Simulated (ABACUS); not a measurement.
**Band-structure run, with input and output: MgB2**

The run: band-structure run of MgB2 (P6/mmm, 3 atoms in the cell). Method and program: Kohn-Sham DFT of a periodic cell, PBE, PseudoDojo NC SR 0.4.1 PBE standard, no spin polarisation (ABACUS 3.10.1).

The structure derives from an entry of the Crystallography Open Database. It belongs to a series of runs on one base structure; here: bands on the converged density.

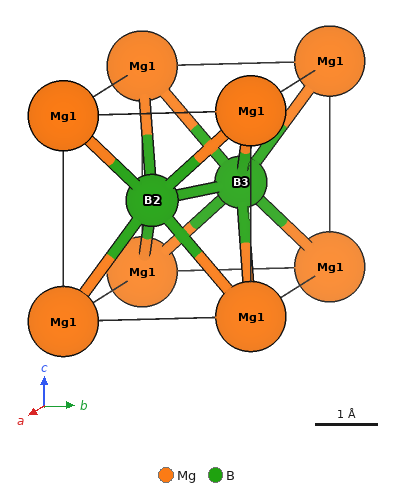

Figure 1. The structure (ball-and-stick view of the cell of the calculation, seen slightly off an axis; atoms are numbered from 1 in the order of the input).

**Input file**
```
INPUT_PARAMETERS
suffix              MgB2
calculation         nscf
basis_type          lcao
pseudo_dir          ./
orbital_dir         ./
symmetry            -1
dft_functional      pbe
ecutwfc             100.0
pseudo_rcut         7
nspin               1
nbands              18
ks_solver           genelpa
smearing_method     fd
smearing_sigma      0.00367493
scf_thr             1e-07
scf_nmax            100
mixing_type         broyden
mixing_beta         0.7
init_chg            file
out_band            1
```

**File STRU**
```
ATOMIC_SPECIES
Mg 24.3050 Mg.upf
B 10.8100 B.upf

NUMERICAL_ORBITAL
Mg_confined-atom_8au_4s3p2d1f.orb
B_confined-atom_7au_3s3p2d1f.orb

LATTICE_CONSTANT
1.8897261246

LATTICE_VECTORS
3.0850000000 0.0000000000 0.0000000000
-1.5425000000 2.6716883707 0.0000000000
0.0000000000 0.0000000000 3.5230000000

ATOMIC_POSITIONS
Direct

Mg
0.0
1
0.0000000000 0.0000000000 0.0000000000 1 1 1

B
0.0
2
0.6666666667 0.3333333333 0.5000000000 1 1 1
0.3333333333 0.6666666667 0.5000000000 1 1 1
```

**File KPT**
```
K_POINTS
12
Line
0.00000000 0.00000000 0.00000000 10 // G
0.50000000 0.00000000 0.00000000 10 // M
0.33333333 0.33333333 0.00000000 10 // K
0.00000000 0.00000000 0.00000000 10 // G
0.00000000 0.00000000 0.50000000 10 // A
0.50000000 0.00000000 0.50000000 10 // L
0.33333333 0.33333333 0.50000000 10 // H
0.00000000 0.00000000 0.50000000 1 // A
0.50000000 0.00000000 0.50000000 10 // L
0.50000000 0.00000000 0.00000000 1 // M
0.33333333 0.33333333 0.00000000 10 // K
0.33333333 0.33333333 0.50000000 1 // H
```

Run on 4 threads of Intel Xeon @ 2.50GHz (Skylake/Cascade Lake), 32 GiB of memory available, shared host.

Launched with:
```bash
OMP_NUM_THREADS=1 mpirun -np 4 abacus > log
```

**Output**
```
ABACUS v3.10.1

               Atomic-orbital Based Ab-initio Computation at UStc

 ------------------------------------------------------------------------------------

 READING GENERAL INFORMATION
                           global_out_dir = OUT.MgB2/
                           global_in_card = INPUT
                               pseudo_dir = ./
                              orbital_dir = ./
                                    DSIZE = 4
                                    GSIZE = 1

 READING UNITCELL INFORMATION
                                    ntype = 2
                  lattice constant (Bohr) = 1.88973
              lattice constant (Angstrom) = 1

 READING ATOM TYPE 1
                               atom label = Mg
                      L=0, number of zeta = 4
                      L=1, number of zeta = 3
                      L=2, number of zeta = 2
                      L=3, number of zeta = 1
             number of atom for this type = 1

 READING ATOM TYPE 2
                               atom label = B
                      L=0, number of zeta = 3
                      L=1, number of zeta = 3
                      L=2, number of zeta = 2
                      L=3, number of zeta = 1
             number of atom for this type = 2

                        TOTAL ATOM NUMBER = 3
DIRECT COORDINATES
    atom                   x                   y                   z     mag                  vx                  vy                  vz
taud_Mg1            0.0000000000        0.0000000000        0.0000000000  0.0000        0.0000000000        0.0000000000        0.0000000000
taud_B1            0.6666666667        0.3333333333        0.5000000000  0.0000        0.0000000000        0.0000000000        0.0000000000
taud_B2            0.3333333333        0.6666666667        0.5000000000  0.0000        0.0000000000        0.0000000000        0.0000000000

                          Volume (Bohr^3) = 195.952
                             Volume (A^3) = 29.0371

 Lattice vectors: (Cartesian coordinate: in unit of a_0)
               +3.085                  +0                  +0
              -1.5425            +2.67169                  +0
                   +0                  +0              +3.523
 Reciprocal vectors: (Cartesian coordinate: in unit of 2 pi/a_0)
            +0.324149           +0.187148                  -0
                   -0           +0.374295                  -0
                   +0                  -0           +0.283849
 The esolver type has been set to : ksdft_lcao

                PAO radial cut off (Bohr) = 7

 Read in pseudopotential file is Mg.upf
                     pseudopotential type = NC
          exchange-correlation functional = PBE
                 nonlocal core correction = 0
                        valence electrons = 10
                                     lmax = 1
                           number of zeta = 3
                     number of projectors = 4
                           L of projector = 0
                           L of projector = 0
                           L of projector = 1
                           L of projector = 1
                PAO radial cut off (Bohr) = 7

 Read in pseudopotential file is B.upf
                     pseudopotential type = NC
          exchange-correlation functional = PBE
                 nonlocal core correction = 1
                        valence electrons = 3
                                     lmax = 1
                           number of zeta = 2
                     number of projectors = 4
                           L of projector = 0
                           L of projector = 0
                           L of projector = 1
                           L of projector = 1
     initial pseudo atomic orbital number = 13

 SETUP THE ELECTRONS NUMBER
            electron number of element Mg = 10
      total electron number of element Mg = 10
             electron number of element B = 3
       total electron number of element B = 6
            AUTOSET number of electrons:  = 16
                           occupied bands = 8
                                   NLOCAL = 88
                                   NBANDS = 18
                                   NBANDS = 18
                                   NLOCAL = 88

%%%%%%%%%%%%%%%%%%%%%%%%%%%%%%%%%%%%%%%%%%%%%%%%%%%%%%%%%%%%%%%%%%%%%%%%%%%%%%%%%%%%%%%%%%%%%%%%%%%%%%%%%%
 Warning: the number of valence electrons in pseudopotential > 2 for Mg: [Ne] 3s2
 Pseudopotentials with additional electrons can yield (more) accurate outcomes, but may be less efficient.
 If you're confident that your chosen pseudopotential is appropriate, you can safely ignore this warning.
%%%%%%%%%%%%%%%%%%%%%%%%%%%%%%%%%%%%%%%%%%%%%%%%%%%%%%%%%%%%%%%%%%%%%%%%%%%%%%%%%%%%%%%%%%%%%%%%%%%%%%%%%%

 SETUP THE PLANE WAVE BASIS
 energy cutoff for charge/potential (unit:Ry) = 400
            fft grid for charge/potential = [ 40, 40, 45 ]
                        fft grid division = [ 5, 5, 3 ]
        big fft grid for charge/potential = [ 8, 8, 15 ]
                                     nbxx = 256
                                     nrxx = 19200

 SETUP PLANE WAVES FOR CHARGE/POTENTIAL
                    number of plane waves = 26497
                         number of sticks = 931

 PARALLEL PW FOR CHARGE/POTENTIAL
     PROC   COLUMNS(POT)             PW
        1            233           6625
        2            232           6624
        3            233           6625
        4            233           6623
 --------------- sum -------------------
        4            931          26497
                            number of |g| = 1197
                                  max |g| = 36.1508
                                  min |g| = 0.140097

----------- Double Check Mixing Parameters Begin ------------
mixing_type: broyden
mixing_beta: 0.7
mixing_gg0: 1
mixing_gg0_min: 0.1
mixing_ndim: 8
----------- Double Check Mixing Parameters End ------------

 SETUP K-POINTS
                                    nspin = 1
                                   nkstot = 93
K-POINTS DIRECT COORDINATES
 KPOINTS    DIRECT_X    DIRECT_Y    DIRECT_Z  WEIGHT
       1  0.00000000  0.00000000  0.00000000  1.0000
       2  0.05000000  0.00000000  0.00000000  1.0000
       3  0.10000000  0.00000000  0.00000000  1.0000
       4  0.15000000  0.00000000  0.00000000  1.0000
       5  0.20000000  0.00000000  0.00000000  1.0000
       6  0.25000000  0.00000000  0.00000000  1.0000
       7  0.30000000  0.00000000  0.00000000  1.0000
       8  0.35000000  0.00000000  0.00000000  1.0000
       9  0.40000000  0.00000000  0.00000000  1.0000
      10  0.45000000  0.00000000  0.00000000  1.0000
      11  0.50000000  0.00000000  0.00000000  1.0000
      12  0.48333333  0.03333333  0.00000000  1.0000
      13  0.46666667  0.06666667  0.00000000  1.0000
      14  0.45000000  0.10000000  0.00000000  1.0000
      15  0.43333333  0.13333333  0.00000000  1.0000
      16  0.41666666  0.16666666  0.00000000  1.0000
      17  0.40000000  0.20000000  0.00000000  1.0000
      18  0.38333333  0.23333333  0.00000000  1.0000
      19  0.36666666  0.26666666  0.00000000  1.0000
      20  0.35000000  0.30000000  0.00000000  1.0000
      21  0.33333333  0.33333333  0.00000000  1.0000
      22  0.30000000  0.30000000  0.00000000  1.0000
      23  0.26666666  0.26666666  0.00000000  1.0000
      24  0.23333333  0.23333333  0.00000000  1.0000
      25  0.20000000  0.20000000  0.00000000  1.0000
      26  0.16666666  0.16666666  0.00000000  1.0000
      27  0.13333333  0.13333333  0.00000000  1.0000
      28  0.10000000  0.10000000  0.00000000  1.0000
      29  0.06666667  0.06666667  0.00000000  1.0000
      30  0.03333333  0.03333333  0.00000000  1.0000
[... 63 further k points ...]

           k-point number in this process = 93
       minimum distributed K point number = 93

[... K-POINTS CARTESIAN COORDINATES: 93 rows ...]

[... K-POINTS DIRECT COORDINATES: 93 rows ...]

 SETUP PLANE WAVES FOR WAVE FUNCTIONS
     energy cutoff for wavefunc (unit:Ry) = 100
              fft grid for wave functions = [ 40, 40, 45 ]
                    number of plane waves = 4193
                         number of sticks = 283

 PARALLEL PW FOR WAVE FUNCTIONS
     PROC   COLUMNS(POT)             PW
        1             71           1049
        2             70           1048
        3             70           1048
        4             72           1048
 --------------- sum -------------------
        4            283           4193

 SET NONLOCAL PSEUDOPOTENTIAL PROJECTORS
 SET NONLOCAL PSEUDOPOTENTIAL PROJECTORS
 max number of nonlocal projetors among all species is 4

 -------------------------------------------
 NONSELF-CONSISTENT
 -------------------------------------------

 SETUP SEARCHING RADIUS FOR PROGRAM TO SEARCH ADJACENT ATOMS
                  longest orb rcut (Bohr) = 8
   longest nonlocal projector rcut (Bohr) = 1.58
                     search radius (Bohr) = 19.2
              searching radius is (Bohr)) = 19.2
         searching radius unit is (Bohr)) = 1.89
                         PeriodicBoundary = 1
                        Radius(unit:lat0) = 10.1
                                   glayer = [ 5, 5, 4 ]
                             glayer_minus = [ 4, 4, 3 ]

Find the coordinate range of the input atom(unit:lat0).
                                  min_tau = [ -18.5, -10.7, -10.6 ]
                                  max_tau = [ 20.1, 12.5, 12.3 ]
                                BoxNumber = [ 9, 9, 7 ]

 SETUP EXTENDED REAL SPACE GRID FOR GRID INTEGRATION
                          real space grid = [ 40, 40, 45 ]
                 big cell numbers in grid = [ 8, 8, 15 ]
             meshcell numbers in big cell = [ 5, 5, 3 ]
                        extended fft grid = [ 13, 13, 19 ]
                dimension of extened grid = [ 35, 35, 54 ]
                            UnitCellTotal = 125
              Atom number in sub-FFT-grid = 3
    Local orbitals number in sub-FFT-grid = 88
                                ParaV.nnr = 150806
                                 init_chg = file
 try to read charge from file
 Read in the charge density: OUT.MgB2//MgB2-CHARGE-DENSITY.restart

 LCAO ALGORITHM --------------- ION=   1  ELEC=   1--------------------------------
[... levels at 93 k points of this process ...]

 Density error is 0.00000000000
----------------------------------------------------------
     Energy           Rydberg                 eV
----------------------------------------------------------
 E_KohnSham     -130.5196135914      -1775.8104456017
 E_KS(sigma->0) -130.5191361411      -1775.8039495563
 E_Harris       -130.5196135914      -1775.8104456017
 E_band         -21.6381104759       -294.4015964260
 E_one_elec     -76.5104302307       -1040.9778075690
 E_Hartree      40.6870031871        553.5750778882
 E_xc           -20.8393076287       -283.5333261257
 E_Ewald        -73.8559240183       -1004.8613977043
 E_entropy(-TS) -0.0009549007        -0.0129920909
 E_descf        0.0000000000         0.0000000000
 E_exx          0.0000000000         0.0000000000
 E_Fermi        0.7125095555         9.6941898343
----------------------------------------------------------

 charge density convergence is achieved
 final etot is -1775.8104456 eV
 EFERMI = 9.6941898343 eV

 STATE ENERGY(eV) AND OCCUPATIONS    NSPIN == 1
 1/93 kpoint (Cartesian) = 0.0000 0.0000 0.0000 (830 pws)
       1       -66.0948      0.0215054
       2       -32.8759      0.0215054
       3       -32.8759      0.0215054
       4       -32.8528      0.0215054
       5       -3.22404      0.0215054
       6        6.25596      0.0215054
       7        9.55416      0.0202732
       8        9.55416      0.0202732
       9        10.8569    1.71170e-12
      10        15.5140    6.06366e-53
      11        15.5140    6.06366e-53
      12        17.2655    3.70672e-68
      13        19.1058    3.84187e-84
      14        21.8963        0.00000
      15        25.4440        0.00000
      16        25.4440        0.00000
      17        28.2037        0.00000
      18        28.2037        0.00000

 2/93 kpoint (Cartesian) = 0.016207 0.0093574 0.0000 (827 pws)
       1       -66.0948      0.0215054
       2       -32.8769      0.0215054
       3       -32.8761      0.0215054
       4       -32.8527      0.0215054
       5       -3.18060      0.0215054
       6        6.29852      0.0215054
       7        9.32189      0.0214928
       8        9.44522      0.0213585
       9        10.8950    7.98054e-13
      10        15.4917    9.46514e-53
      11        15.7105    1.18901e-54
      12        17.3611    5.47958e-69
      13        18.9501    8.64444e-83
      14        22.1219        0.00000
      15        25.1948        0.00000
      16        25.3234        0.00000
      17        26.9546        0.00000
      18        27.5845        0.00000

 3/93 kpoint (Cartesian) = 0.032415 0.018715 0.0000 (823 pws)
       1       -66.0945      0.0215054
       2       -32.8796      0.0215054
       3       -32.8768      0.0215054
       4       -32.8523      0.0215054
       5       -3.05042      0.0215054
       6        6.42588      0.0215054
       7        8.69838      0.0215054
       8        9.15888      0.0215049
       9        11.0137    7.44334e-14
      10        15.3677    1.12899e-51
      11        16.2584    2.07242e-59
      12        17.6578    1.44942e-71
      13        18.5030    6.60480e-79
      14        22.7476        0.00000
      15        24.6147        0.00000
      16        25.0261        0.00000
      17        25.7200        0.00000
      18        26.7472        0.00000

 4/93 kpoint (Cartesian) = 0.048622 0.028072 0.0000 (832 pws)
       1       -66.0942      0.0215054
       2       -32.8839      0.0215054
       3       -32.8779      0.0215054
       4       -32.8517      0.0215054
       5       -2.83397      0.0215054
       6        6.63694      0.0215054
       7        7.83092      0.0215054
       8        8.77733      0.0215054
       9        11.2133    1.37387e-15
      10        15.1240    1.47837e-49
      11        17.0708    1.81948e-66
      12        17.8174    5.96305e-73
      13        18.0692    3.87194e-75
      14        23.6521        0.00000
      15        23.9825        0.00000
      16        24.6602        0.00000
      17        24.6737        0.00000
      18        25.9815        0.00000

 5/93 kpoint (Cartesian) = 0.064830 0.037430 0.0000 (839 pws)
       1       -66.0937      0.0215054
       2       -32.8893      0.0215054
       3       -32.8792      0.0215054
       4       -32.8509      0.0215054
       5       -2.53212      0.0215054
       6        6.84159      0.0215054
       7        6.92953      0.0215054
       8        8.37130      0.0215054
       9        11.4878    5.67212e-18
      10        14.8262    5.70894e-47
      11        16.9633    1.56307e-65
      12        18.0682    3.95158e-75
      13        18.3999    5.19471e-78
      14        23.4953        0.00000
      15        23.8215        0.00000
      16        24.2963        0.00000
      17        24.7264        0.00000
      18        25.3110        0.00000

 6/93 kpoint (Cartesian) = 0.081037 0.046787 0.0000 (841 pws)
       1       -66.0932      0.0215054
       2       -32.8953      0.0215054
       3       -32.8806      0.0215054
       4       -32.8500      0.0215054
       5       -2.14625      0.0215054
       6        5.80705      0.0215054
       7        7.29973      0.0215054
       8        7.98644      0.0215054
       9        11.8263    6.50654e-21
      10        14.5370    1.85691e-44
      11        16.0133    2.78856e-57
      12        18.4554    1.71114e-78
      13        19.1887    7.31993e-85
      14        23.1460        0.00000
      15        23.3697        0.00000
      16        23.9726        0.00000
      17        24.7411        0.00000
      18        25.7842        0.00000

[... levels at 87 further k points ...]

 --------------------------------------------
 !FINAL_ETOT_IS -1775.810445601716 eV
 --------------------------------------------

 Output bands in file: OUT.MgB2/BANDS_1.dat
```

**Standard output**
```
ABACUS v3.10.1

               Atomic-orbital Based Ab-initio Computation at UStc

%%%%%%%%%%%%%%%%%%%%%%%%%%%%%%%%%%%%%%%%%%%%%%%%%%%%%%%%%%%%%%%%%%%%%%%%%%%%%%%%%%%%%%%%%%%%%%%%%%%%%%%%%
 Warning: the number of valence electrons in pseudopotential > 2 for Mg: [Ne] 3s2
 Pseudopotentials with additional electrons can yield (more) accurate outcomes, but may be less efficient.
 If you're confident that your chosen pseudopotential is appropriate, you can safely ignore this warning.
%%%%%%%%%%%%%%%%%%%%%%%%%%%%%%%%%%%%%%%%%%%%%%%%%%%%%%%%%%%%%%%%%%%%%%%%%%%%%%%%%%%%%%%%%%%%%%%%%%%%%%%%%

 UNIFORM GRID DIM        : 40 * 40 * 45
 UNIFORM GRID DIM(BIG)   : 8 * 8 * 15
 ---------------------------------------------------------
 ---------------------------------------------------------
 SPIN    KPOINTS         PROCESSORS  THREADS     NBASE
 1       93              4           4           88
 ---------------------------------------------------------
 Use Systematically Improvable Atomic bases
 ---------------------------------------------------------
 ELEMENT ORBITALS        NBASE       NATOM       XC
 Mg      4s3p2d1f-8au    30          1
 B       3s3p2d1f-7au    29          2
 ---------------------------------------------------------
 Initial plane wave basis and FFT box
 ---------------------------------------------------------
 -------------------------------------------
 NONSELF-CONSISTENT :
 -------------------------------------------
 START CHARGE      : file
 ITER       ETOT/eV          EDIFF/eV         DRHO     TIME/s
 GE1     -1.77581045e+03   0.00000000e+00   0.0000e+00   4.56
```

**Results in brief**

- outcome: converged
- space group (tolerance 0.01 Å): P6/mmm (191)
- electrons treated: 16
- Fermi energy of the self-consistent step: 9.209 eV
- wall time: 5.9 s (CPU time 23 s)
- peak memory: 0.52 GiB

**Remarks**

Points of doubt noted for this run: home made orbitals.
